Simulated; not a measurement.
# Formation energy of F_i in InF₃

An F interstitial, placed in a void with 6 neighbours (F_i) in InF₃ (R3̄c), in a supercell of 64 atoms. The energies are PBEsol results of an electronic-structure code. Zero on the horizontal axis is the valence edge.

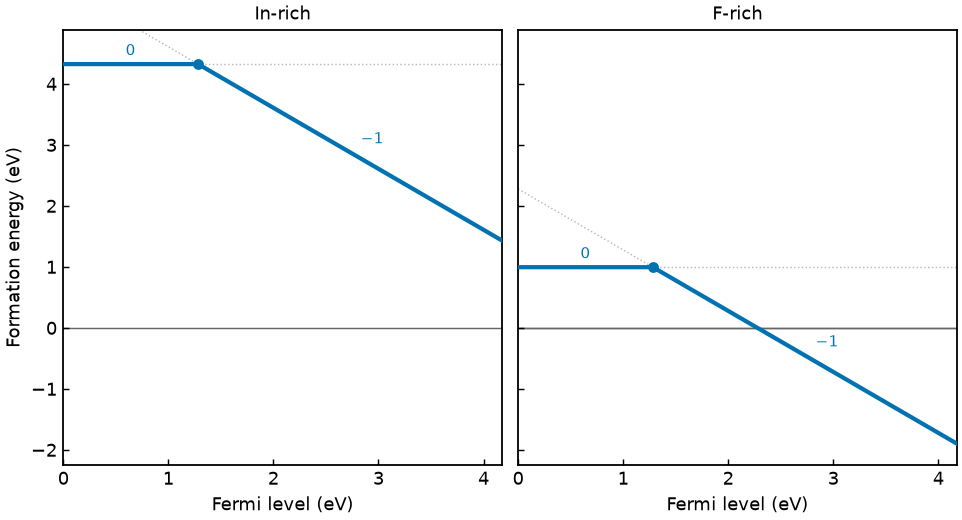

As the Fermi level rises through the gap, the lowest state goes 0 → −1. The transition level is ε(0/−1) = 1.28 eV above the valence edge. Going from In-rich to F-rich conditions lowers all formation energies by 3.33 eV and leaves the transition levels where they are. Dotted lines continue the other charge states. Under F-rich conditions the energy falls below zero for some positions of the Fermi level, where the crystal would take up the defect by itself. Each limit is set by that element alone; where another compound of these elements is stable, the true range is narrower. Charge states from 0 to −1 were run. Only this site was run; in some charge states another one may be lower. Charged states carry corrections for the periodic images and the potential's zero, of up to 0.15 eV. The gap of 4.17 eV is that of PBEsol, which is as a rule too small; with a hybrid functional levels can move by an eV or more too.

Values given without a source come from calculations.

Measured cost of this study's runs, whether or not they are used above, all on 4 threads of Arm Neoverse V1, shared host:

| run | level | formula | atoms | charge | k-mesh | cutoff | wall time |
| --- | --- | --- | --- | --- | --- | --- | --- |
| relaxation of atoms | PBEsol | In16F49 | 65 | -1 | 1×1×1 | 420 eV | 4.5 min |
| relaxation of atoms | PBEsol, spin-polarised | In16F49 | 65 | 0 | 1×1×1 | 420 eV | 12 min |
| relaxation of atoms and bands | PBEsol | InF3 | 8 | 0 | 2×2×2 | 420 eV | 4.7 s |
| SCF, from a saved state | PBEsol | In16F49 | 65 | -1 | 2×2×2 | 420 eV | 2 min |
| SCF, from a saved state | PBEsol, spin-polarised | In16F49 | 65 | 0 | 2×2×2 | 420 eV | 6.8 min |
| SCF and fields at the nuclei, from a saved state | PBEsol, spin-polarised | In16F49 | 65 | 0 | 2×2×2 | 420 eV | 4.5 min |
| SCF and bands | PBEsol | InF3 | 8 | 0 | 4×4×4 | 420 eV | 5 s |
| place-levels (post-processing) | PBEsol | In16F49 | 65 | 0 | – | – | 0.23 s |

Each time is that of one step. Some steps read the files of earlier runs, which need not all be listed here.
